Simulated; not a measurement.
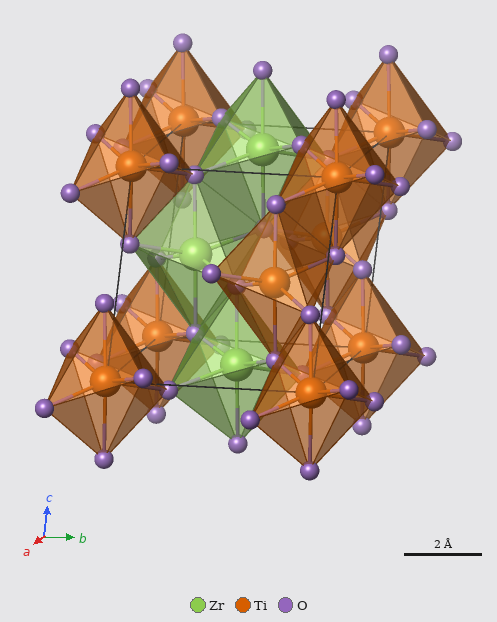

The input geometry (polyhedral view of the cell of the calculation, seen slightly off an axis; polyhedra are completed across the faces of the cell).

## Single-point calculation of ZrTiO4

The run: single-point calculation of ZrTiO4 (P2/c, 12 atoms in the cell). Method and program: DFT, PBE, plane waves, PAW, spin-polarised.

The structure derives from a Materials Project entry.

Input
```yaml
crystal:
  lattice:
    - [-3.9017213937, -3.9017213937, -0.0153806464]
    - [-3.9125432226, 3.9125432226, 0.0]
    - [1.9408150455, 1.9408150455, -5.1447500437]
  atoms:
    - { symbol: Zr, position: [0.5, 0.5066178301, 0.0] }
    - { symbol: Ti, position: [1.0, -0.0042864254, 1.0] }
    - { symbol: Ti, position: [0.0, 0.7542864254, 0.5] }
    - { symbol: Zr, position: [0.5, 0.2433821699, 0.5] }
    - { symbol: O, position: [0.7135968217, 0.5093739564, 0.4122403273] }
    - { symbol: O, position: [0.1934808653, -0.0104353198, 0.4023855433] }
    - { symbol: O, position: [0.2864031783, 0.5093739564, 0.5877596727] }
    - { symbol: O, position: [0.8065191347, -0.0104353198, 0.5976144567] }
    - { symbol: O, position: [0.8065191347, 0.7604353198, 0.0976144567] }
    - { symbol: O, position: [0.2864031783, 0.2406260436, 0.0877596727] }
    - { symbol: O, position: [0.1934808653, 0.7604353198, 0.9023855433] }
    - { symbol: O, position: [0.7135968217, 0.2406260436, 0.9122403273] }
basis:
  ecutwfc: 420
kpoints:
  mp_grid: { grid: [6, 6, 6] }
hamiltonian:
  xc: pbe
scf:
  occupations: { method: gaussian, width: 0.02 }
  mixing: { algorithm: broyden, beta: 0.2 }
output:
  forces: true
  eigenvalues: true
  stress: true
magnetization:
  spin_polarized: true
```

Launch command:
```bash
dft run input.yaml --threads 2 --pin off --max-ram 5120MiB --backend cpu --events-out ev --progress --plain --runs-dir out
```

What the program printed
```
band count auto-derived: 64 (N_el = 96.0; filled up to band 48; 60 by the electrons, moments and atoms)
Engine: dft, aarch64-unknown-linux-gnu
Pseudopotentials: kind: paw
Pseudopotential: Zr, paw, valence charge 12, recommended cutoff 420 eV (normal), Zr.paw
Pseudopotential: Ti, paw, valence charge 12, recommended cutoff 420 eV (normal), Ti.paw
Pseudopotential: O, paw, valence charge 6, recommended cutoff 420 eV (normal), O.paw
Functional definition: PBE
  parameter kappa = 0.804
  parameter beta = 0.06672455060314922
  exchange = pbe_x(kappa = kappa, mu = beta*pi^2/3)
  correlation = pbe_c(beta = beta)
Crystal: 12 atoms, lattice volume = 157.310 Å³
Basis set: ecut = 420 eV, 3087 PW (Γ), exchange–correlation on 80×80×80 points (8 copies of the dense FFT grid, shifted against one another)
Bands: 64, of which v1, the nominal top of the filled ones, is band 48 counted from 1 (47 counted from 0)
Symmetry: 4 space group operations
Space group: P2/c (ITA 13), of the structure as read, at distance tolerance 5.4e-5 Å
k-points: 80 of 216
Non-local potential: Zr, projectors of the file, l = 0: 3, l = 1: 2, l = 2: 2, l = 3: 2
Non-local potential: Ti, projectors of the file, l = 0: 3, l = 1: 2, l = 2: 3, l = 3: 1
Non-local potential: O, projectors of the file, l = 0: 2, l = 1: 2, l = 2: 1
PAW form: soft (Blöchl's): semilocal exchange-correlation on the pseudo side does not see the compensation charge
PAW one-centre angular grid: Zr, 590 points (default); XC on 64 Gauss nodes
PAW one-centre angular grid: Ti, 590 points (default); XC on 64 Gauss nodes
PAW one-centre angular grid: O, 110 points (default); XC on 64 Gauss nodes
Initial density: superposition of atomic densities (chi_scale 0.1, normalization cell, long waves kept (reshape's long-wave potential 0.03 eV rms))
Initial wavefunctions: pseudopotential atomic-orbital guess
Functional: x = pbe(κ = 0.804, μ = 0.2195149727645171), c = pbe(β = 0.06672455060314922)
SCF iter   1: F=—  HF=-17926.523455 eV  |F-HF|=—  |Δ(HF+E_count)|=         —  Δρ=3.02e-2 (↑3.02e-2 ↓3.02e-2)  dr2=7.02e0  dr2_m=0.00e0  M=0.000 μB ∫|m|=0.000 μB  β_m=0.20  ethr=3.10e-3  ⟨swp⟩=5.5  Hψ=18808  notcnv=0  defer=91
preconditioner: auto → Resta (q_TF=auto, 2.513 Å⁻¹)  ε∞=5.8  [insulator: Δε(μ)=3.056 eV  Ē_g=10.822 eV  σ=0.020 eV  W_gap=1.00  n_scr=38 (ndim 8)  ℏωp=23.7 eV  f_vac=0.000  D(μ)=0.00/eV (n_scr^D=0)  ε∞_Penn≈5.8]
spin=Collinear: Resta preconditioning applied to the charge; magnetization (m = ρ↑ − ρ↓) channel mixes plain (no charge-response kernel on spin).
SCF iter   2: F=—  HF=-17925.856103 eV  |F-HF|=—  |Δ(HF+E_count)|=   6.67e-1  Δρ=2.19e-2 (↑2.19e-2 ↓2.19e-2)  dr2=3.64e0  dr2_m=0.00e0  M=0.000 μB ∫|m|=0.000 μB  β_m=0.20  ethr=3.10e-3  ⟨swp⟩=2.0  Hψ=6423  notcnv=0  defer=777  κ⁻¹=1.0e0(r=1)
SCF iter   3: F=—  HF=-17925.412652 eV  |F-HF|=—  |Δ(HF+E_count)|=   4.43e-1  Δρ=1.44e-2 (↑1.44e-2 ↓1.44e-2)  dr2=1.39e0  dr2_m=0.00e0  M=0.000 μB ∫|m|=0.000 μB  β_m=0.20  ethr=3.10e-3  ⟨swp⟩=2.1  Hψ=6491  notcnv=0  defer=777  κ⁻¹=1.3e-2(r=2)
SCF iter   4: F=—  HF=-17925.180565 eV  |F-HF|=—  |Δ(HF+E_count)|=   2.32e-1  Δρ=5.24e-3 (↑5.20e-3 ↓5.24e-3)  dr2=1.91e-1  dr2_m=7.09e-5  M=0.027 μB ∫|m|=0.027 μB  ethr=1.44e-3  ⟨swp⟩=2.0  Hψ=6766  notcnv=0  defer=777
Mixer restart at iter 4: flushing history
SCF iter   5: F=—  HF=-17925.222890 eV  |F-HF|=—  |Δ(HF+E_count)|=         —  Δρ=5.45e-3 (↑5.45e-3 ↓5.41e-3)  dr2=2.03e-1  dr2_m=5.97e-5  M=0.000 μB ∫|m|=0.003 μB  β_m=0.20  ethr=1.99e-4  ⟨swp⟩=2.7  Hψ=16246  notcnv=0  defer=1366
Mixer restart at iter 5: flushing history
SCF iter   6: F=—  HF=-17925.211073 eV  |F-HF|=—  |Δ(HF+E_count)|=         —  Δρ=3.58e-3 (↑3.58e-3 ↓3.58e-3)  dr2=9.23e-2  dr2_m=0.00e0  M=0.000 μB ∫|m|=0.000 μB  β_m=0.20  ethr=1.99e-4  ⟨swp⟩=4.0  Hψ=10482  notcnv=0  defer=754
SCF iter   7: F=—  HF=-17925.214324 eV  |F-HF|=—  |Δ(HF+E_count)|=   3.25e-3  Δρ=2.84e-3 (↑2.84e-3 ↓2.84e-3)  dr2=6.22e-2  dr2_m=0.00e0  M=0.000 μB ∫|m|=0.000 μB  β_m=0.20  ethr=9.61e-5  ⟨swp⟩=2.0  Hψ=6405  notcnv=0  defer=795  κ⁻¹=1.0e0(r=1)
SCF iter   8: F=—  HF=-17925.227824 eV  |F-HF|=—  |Δ(HF+E_count)|=   1.35e-2  Δρ=1.86e-3 (↑1.86e-3 ↓1.86e-3)  dr2=3.20e-2  dr2_m=0.00e0  M=0.000 μB ∫|m|=0.000 μB  β_m=0.20  ethr=6.47e-5  ⟨swp⟩=2.0  Hψ=4810  notcnv=0  defer=795  κ⁻¹=3.0e-2(r=2)
SCF iter   9: F=—  HF=-17925.249365 eV  |F-HF|=—  |Δ(HF+E_count)|=   2.15e-2  Δρ=7.70e-4 (↑7.70e-4 ↓7.70e-4)  dr2=4.05e-3  dr2_m=0.00e0  M=0.000 μB ∫|m|=0.000 μB  β_m=0.20  ethr=3.33e-5  ⟨swp⟩=2.0  Hψ=6726  notcnv=0  defer=795  κ⁻¹=3.7e-4(r=3)
SCF iter  10: F=—  HF=-17925.251058 eV  |F-HF|=—  |Δ(HF+E_count)|=   1.69e-3  Δρ=6.57e-4 (↑6.57e-4 ↓6.57e-4)  dr2=2.97e-3  dr2_m=0.00e0  M=0.000 μB ∫|m|=0.000 μB  β_m=0.20  ethr=4.22e-6  ⟨swp⟩=2.0  Hψ=7370  notcnv=0  defer=795  κ⁻¹=1.7e-4(r=4)
SCF iter  11: F=—  HF=-17925.251219 eV  |F-HF|=—  |Δ(HF+E_count)|=   1.61e-4  Δρ=2.48e-4 (↑2.48e-4 ↓2.48e-4)  dr2=3.61e-4  dr2_m=0.00e0  M=0.000 μB ∫|m|=0.000 μB  β_m=0.20  ethr=3.09e-6  ⟨swp⟩=2.0  Hψ=6698  notcnv=0  defer=795  κ⁻¹=4.7e-5(r=5)
SCF iter  12: F=—  HF=-17925.251358 eV  |F-HF|=—  |Δ(HF+E_count)|=   1.39e-4  Δρ=1.45e-4 (↑1.45e-4 ↓1.45e-4)  dr2=1.12e-4  dr2_m=0.00e0  M=0.000 μB ∫|m|=0.000 μB  β_m=0.20  ethr=3.76e-7  ⟨swp⟩=2.0  Hψ=6885  notcnv=0  defer=795  κ⁻¹=5.5e-6(r=6)
SCF iter  13: F=—  HF=-17925.251368 eV  |F-HF|=—  |Δ(HF+E_count)|=   9.85e-6  Δρ=5.15e-5 (↑5.15e-5 ↓5.15e-5)  dr2=1.42e-5  dr2_m=0.00e0  M=0.000 μB ∫|m|=0.000 μB  β_m=0.20  ethr=1.17e-7  ⟨swp⟩=2.0  Hψ=5838  notcnv=0  defer=795  κ⁻¹=4.7e-6(r=7)
SCF iter  14: F=—  HF=-17925.251376 eV  |F-HF|=—  |Δ(HF+E_count)|=   8.10e-6  Δρ=2.18e-5 (↑2.18e-5 ↓2.18e-5)  dr2=2.27e-6  dr2_m=0.00e0  M=0.000 μB ∫|m|=0.000 μB  β_m=0.20  ethr=1.48e-8  ⟨swp⟩=2.0  Hψ=8097  notcnv=0  defer=795  κ⁻¹=3.6e-6(r=8)
SCF iter  15: F=—  HF=-17925.251381 eV  |F-HF|=—  |Δ(HF+E_count)|=   5.21e-6  Δρ=1.28e-5 (↑1.28e-5 ↓1.28e-5)  dr2=1.01e-6  dr2_m=0.00e0  M=0.000 μB ∫|m|=0.000 μB  β_m=0.20  ethr=2.37e-9  ⟨swp⟩=2.0  Hψ=8165  notcnv=0  defer=795  κ⁻¹=3.5e-7(r=8)
SCF iter  16: F=—  HF=-17925.251381 eV  |F-HF|=—  |Δ(HF+E_count)|=   1.06e-8  Δρ=8.15e-6 (↑8.15e-6 ↓8.15e-6)  dr2=2.77e-7  dr2_m=0.00e0  M=0.000 μB ∫|m|=0.000 μB  β_m=0.20  ethr=1.05e-9  ⟨swp⟩=2.0  Hψ=8032  notcnv=0  defer=795  κ⁻¹=1.9e-7(r=8)
iter 17 met the thresholds in force, and the SCF goes on: an eigenvalue changes by 0.08 meV, over its tolerance of 0.06 meV (output.eigenvalues, Limitations)
SCF iter  17: F=-17925.251381 eV  HF=-17925.251381 eV  |F-HF|=1.42e-8  |Δ(HF+E_count)|=   1.07e-7  Δρ=1.56e-6 (↑1.56e-6 ↓1.56e-6)  dr2=1.07e-8  dr2_m=0.00e0  M=0.000 μB ∫|m|=0.000 μB  β_m=0.20  ethr=1.04e-10  ⟨swp⟩=9.6  Hψ=24440  notcnv=0  κ⁻¹=1.4e-7(r=8)
SCF iter  18: F=-17925.251381 eV  HF=-17925.251381 eV  |F-HF|=1.30e-8  |Δ(HF+E_count)|=   4.31e-9  Δρ=1.08e-6 (↑1.08e-6 ↓1.08e-6)  dr2=5.42e-9  dr2_m=0.00e0  M=0.000 μB ∫|m|=0.000 μB  ethr=1.11e-11  ⟨swp⟩=1.0  Hψ=12703  notcnv=0
SCF 1 converged in 18 iterations: F = -17925.251381 eV  dr2 = 5.42e-9
  greatest PAW one-centre occupation: 0.999 electrons in one spin orbital (limit 2), on the Ti atom at site 2 (counted from 0), in its partial waves of l = 0
```

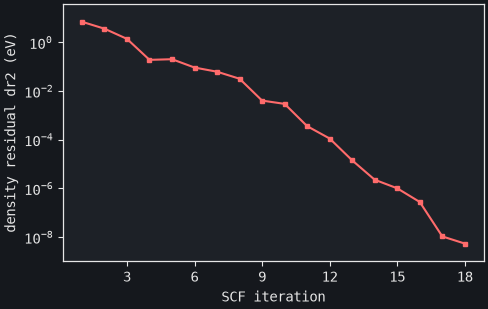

Convergence of the self-consistent field: density residual dr2 against the SCF iteration. The residual falls almost steadily, with no more than small rises.

```
this state was not tested for a lower state beside it, because the mixer in use, unlike msr1, does not test its closes by its own steps (another_mixer; see scf.mixing.algorithm and scf.lower_state_search)
SCF converged after 18 iterations
an eigenvalue changed by more than its tolerance at an iteration that met the thresholds in force, so the SCF went on 1 time: the last check found none over its tolerance
Magnetization: 0.0000 μB (48.0000 up, 48.0000 down)
Absolute magnetization: 0.0000 μB (∫|ρ↑−ρ↓|)
Spin contamination: 0.0000 ħ² per cell (⟨S²⟩ above its minimum at these occupations)
Per-site moments (μB) at R_I (Å): [(0.0, 0.8509341140230402), (0.0, 0.7964169869388975), (0.0, 0.7964169869388976), (0.0, 0.8509341140230398), (0.0, 0.8081644067492082), (0.0, 0.7964169869388977), (0.0, 0.8081644067492086), (0.0, 0.7964169869388976), (0.0, 0.7964169869388975), (0.0, 0.8081644067492086), (0.0, 0.7964169869388975), (0.0, 0.8081644067492085)]
Free energy (F): -17925.251381 eV
Harris-Foulkes:  -17925.251381 eV  (|F-HF|=1.30e-8)
Internal energy: -17925.251381 eV  (E = F + TS)
E sigma→0 (E₀):  -17925.251381 eV
Fermi energy:    8.250837 eV
--- Per-component energies (eV) ---
  E_band       = -806.446333
  E_kinetic    = 2615.563228
  E_local      = -6998.922785  (includes V_loc(G=0)·N_el)
  E_nonlocal   = 539.131749
  E_hartree    = 2599.144564
  E_xc         = -1113.797217
  E_vxc        = -1385.486239  (∫ρ·V_xc dr)
  E_paw        = -9259.208308  (= ΣΔE_a)
  E_vpaw       = -775.040697  (= ΣTr[D̂ρ^β])
  E_aug_tail   = 0.019992  (compensation charges beyond the density's cutoff)
  E_ewald      = -6307.182604
  E_smearing   = -0.000000  (= −TS)
  E_closure    = -0.000000  (closes the sum)
  Σ components = -17925.251381   (vs F -17925.251381, Δ=0.00e0)
--- Forces (eV/Å), atoms counted from 1 ---
  atom   1  Zr     0.00795022    -0.00795022    -0.00000000
  atom   2  Ti    -0.01265784     0.01265784     0.00000000
  atom   3  Ti     0.01265784    -0.01265784    -0.00000000
  atom   4  Zr    -0.00795022     0.00795022     0.00000000
  atom   5  O     -0.00171538    -0.00229661    -0.00043202
  atom   6  O      0.00866314     0.00081714    -0.00016656
  atom   7  O      0.00229661     0.00171538     0.00043202
  atom   8  O     -0.00081714    -0.00866314     0.00016656
  atom   9  O     -0.00866314    -0.00081714     0.00016656
  atom  10  O      0.00171538     0.00229661     0.00043202
  atom  11  O      0.00081714     0.00866314    -0.00016656
  atom  12  O     -0.00229661    -0.00171538    -0.00043202
  max |Σ_I F_I| component: 2.17e-18 eV/Å
--- Stress (GPa, compression-positive) ---
       -0.028404      -0.005231       0.019189
       -0.005231      -0.028404       0.019189
        0.019189       0.019189       0.056642
  P = ⅓ Tr σ = -0.0001 GPa (-0.001 kbar)
--- Band table (eV; the first three rows and the last of 160) ---
  k-point 0 ↑: bands = ["-49.3851", "-49.3689", "-40.3252", "-40.2744", "-25.7165", "-25.6560", "-25.6359", "-25.6171", "-25.6156", "-25.5196", "-18.8981", "-18.6355", "-18.5884", "-18.5191", "-18.4705", "-18.2551", "-10.1750", "-9.4655", "-9.2495", "-9.0583", "-8.8987", "-8.8310", "-8.5078", "-8.5040", "3.0180", "3.0489", "3.0521", "3.0793", "3.1741", "3.5012", "3.5542", "3.5950", "3.7352", "3.9928", "4.4741", "4.5862", "5.0282", "5.2303", "5.2630", "5.3481", "5.4456", "6.0819", "6.2082", "6.2249", "6.5093", "6.5224", "6.8027", "6.8112", "9.6381", "10.1951", "10.5423", "10.6758", "10.7760", "10.8404", "11.9991", "12.3982", "12.5002", "12.5748", "12.7037", "12.9303", "12.9387", "12.9934", "13.0464", "13.3703"]
  k-point 1 ↑: bands = ["-49.3840", "-49.3700", "-40.3218", "-40.2778", "-25.7105", "-25.6561", "-25.6379", "-25.6200", "-25.6091", "-25.5265", "-18.8817", "-18.6472", "-18.5901", "-18.5146", "-18.4663", "-18.2717", "-10.1058", "-9.4452", "-9.3022", "-9.0949", "-8.8937", "-8.8345", "-8.5108", "-8.5041", "3.0058", "3.0257", "3.1182", "3.1631", "3.2583", "3.4768", "3.4958", "3.6233", "3.6910", "3.8566", "4.3472", "4.3999", "5.2030", "5.2089", "5.4575", "5.5363", "5.5711", "5.9676", "6.1161", "6.1347", "6.5968", "6.6035", "6.6905", "6.7063", "9.6873", "10.1776", "10.5476", "10.6773", "10.7526", "10.8201", "11.9436", "12.3932", "12.4873", "12.5705", "12.7681", "12.8709", "12.9094", "13.0802", "13.1512", "13.3934"]
  k-point 2 ↑: bands = ["-49.3810", "-49.3729", "-40.3126", "-40.2872", "-25.6954", "-25.6621", "-25.6380", "-25.6253", "-25.5934", "-25.5453", "-18.8346", "-18.6949", "-18.5780", "-18.5260", "-18.4317", "-18.3156", "-9.9210", "-9.4551", "-9.3848", "-9.1850", "-8.8819", "-8.8465", "-8.5138", "-8.5061", "3.0143", "3.0196", "3.1258", "3.1665", "3.4039", "3.4818", "3.5338", "3.6312", "3.6350", "3.6716", "4.3821", "4.3922", "5.1826", "5.2724", "5.4674", "5.5361", "5.7051", "5.7788", "5.9964", "6.0113", "6.6574", "6.6951", "6.7280", "6.7559", "9.7966", "10.0677", "10.5052", "10.5910", "10.8172", "10.8427", "11.9414", "12.3349", "12.4898", "12.5907", "12.6950", "12.7159", "13.0677", "13.1170", "13.1346", "13.3966"]
  k-point 79 ↓: bands = ["-49.3770", "-49.3770", "-40.2998", "-40.2998", "-25.6777", "-25.6777", "-25.6336", "-25.6336", "-25.5698", "-25.5698", "-18.7671", "-18.7671", "-18.5487", "-18.5487", "-18.3739", "-18.3739", "-9.7662", "-9.7662", "-9.2211", "-9.2211", "-8.7806", "-8.7806", "-8.5773", "-8.5773", "2.9426", "2.9426", "3.1380", "3.1380", "3.5435", "3.5435", "3.5821", "3.5821", "4.0092", "4.0092", "4.9452", "4.9452", "5.0759", "5.0759", "5.2914", "5.2914", "5.3685", "5.3685", "6.0776", "6.0776", "6.2879", "6.2879", "6.3139", "6.3139", "10.3884", "10.3884", "10.7030", "10.7030", "10.9691", "10.9691", "12.0283", "12.0283", "12.4264", "12.4264", "12.6188", "12.6188", "12.9752", "12.9752", "13.3970", "13.3970"]
```

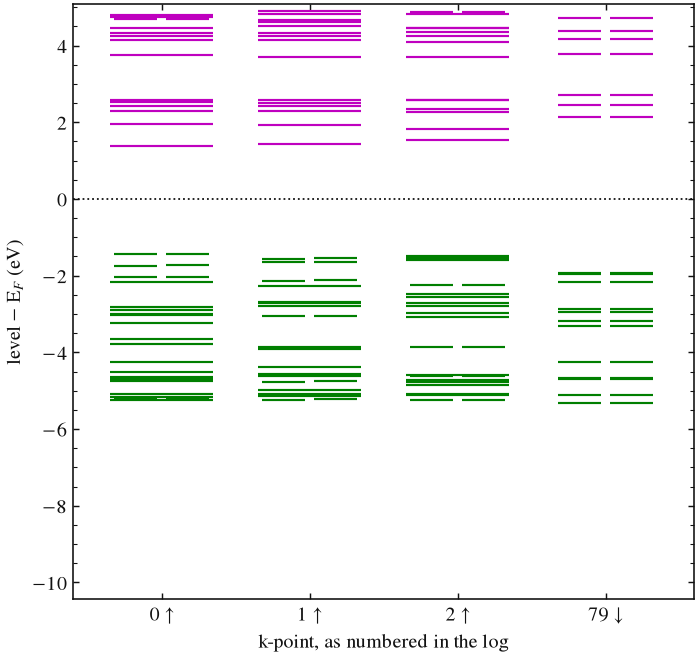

Kohn–Sham levels near the Fermi level (dotted) at the few k-points that the log prints; levels within 0.02 eV of each other stand side by side. Among these points the highest filled and lowest empty levels are 2.83 eV apart; the gap on the full mesh, 2.77 eV, has an edge at a point that isn't printed.

Summary

| quantity | value |
| --- | --- |
| outcome | converged |
| space group (tolerance 0.01 Å) | P2/c (13) |
| electrons treated | 96 |
| free energy | −17925.2514 eV |
| Fermi energy | 8.251 eV |
| gap on the k-point mesh | 2.77 eV |
| net moment of the cell | 0.00 μB |
| integrated absolute moment | 0.00 μB |
| pressure | 0.00 GPa |
| largest force (length of the vector) | 0.018 eV/Å |
| hardware | 2 threads of Arm Neoverse V2, 24 GiB of memory available, shared host |
| wall time | 61 s (CPU time 1.9 min) |
| peak memory | 1.2 GiB |

Settings chosen away from the usual ones: scf.mixing.algorithm set to broyden; scf.mixing.beta set to 0.2; magnetization set to {"spin_polarized": true}. The program warns: spin is on but no starting moments are given; the state was not tested for a lower one.
